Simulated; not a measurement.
# Electron bands of TiS₂

TiS₂ (space group P3̄m1, No. 164), with a = 3.412 Å and c = 5.695 Å. The bands below were calculated with the LDA functional (a plane-wave cutoff of 420 eV and 21 × 21 × 11 k-points). Dots are the computed points. Zero is the Fermi level.

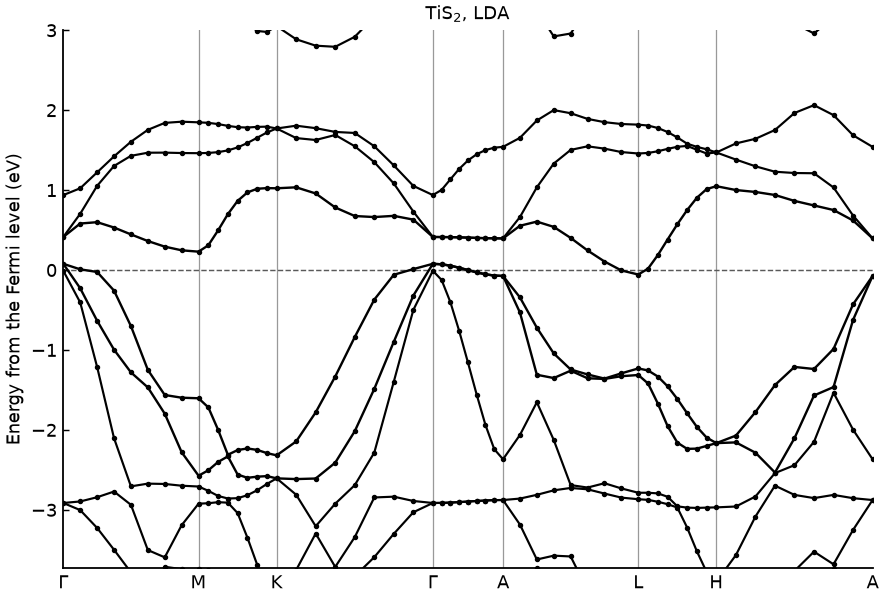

There is no gap: three bands pass through the Fermi level on the path. The bands overlap by only 0.13 eV, and LDA tends to make gaps too small, so the real material may have a small gap. The lowest of them runs from −2.62 eV between K and Γ (about 13 % of the way from K) to 0.08 eV at Γ. Another, higher up, runs from −2.32 eV at K to 0.08 eV at Γ.

What the underlying runs cost (LDA, TiS2, 3 atoms, k-mesh 21×21×11, cutoff 420 eV), all on 4 threads of Arm Neoverse V2, shared host:

| run | dense mesh | wall time |
| --- | --- | --- |
| SCF | – | 5.8 s |
| SCF, dense-mesh levels and bands, from a saved state | 18×18×8 | 5.8 s |
